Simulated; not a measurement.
# The crystal structure of Ti₂CuS₄

Ti₂CuS₄ (space group Fd3̄m, No. 227), a = 9.870 Å. The picture shows the structure after relaxing cell and atoms with PBEsol.

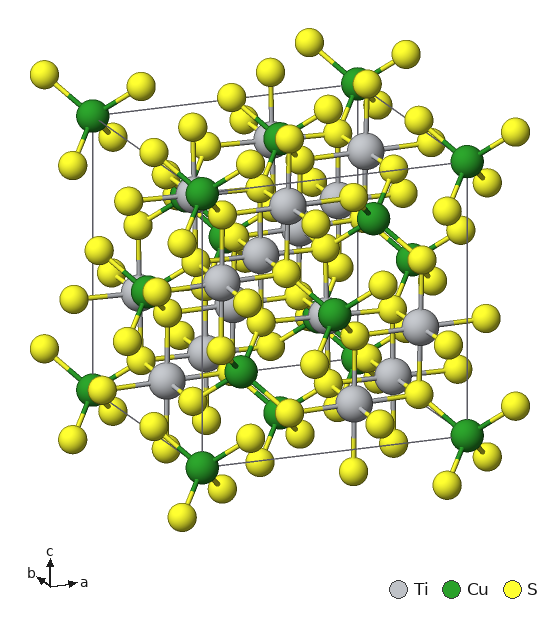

Thin lines mark the conventional cell. Atoms beyond the cell are drawn where they complete the neighbours of those inside.

Each Ti has six S neighbours, 2.43 Å away, at the corners of an octahedron. Each Cu has four S neighbours, 2.21 Å away, at the corners of a regular tetrahedron. The TiS₆ octahedra share edges with one another. No two CuS₄ tetrahedra have an atom in common. Each S is bound to one Cu and three Ti. Taken together, the bonds run through the whole crystal in three dimensions.

The conventional cell holds 8 formula units in 961.4 Å³, which makes a density of 3.97 g/cm³.

Cost of the run (cell relaxation, PBEsol, Ti2CuS4, 14 atoms, k-mesh 8×8×8, cutoff 420 eV): 26 s of wall time on 8 threads of Arm Neoverse V2, shared host.
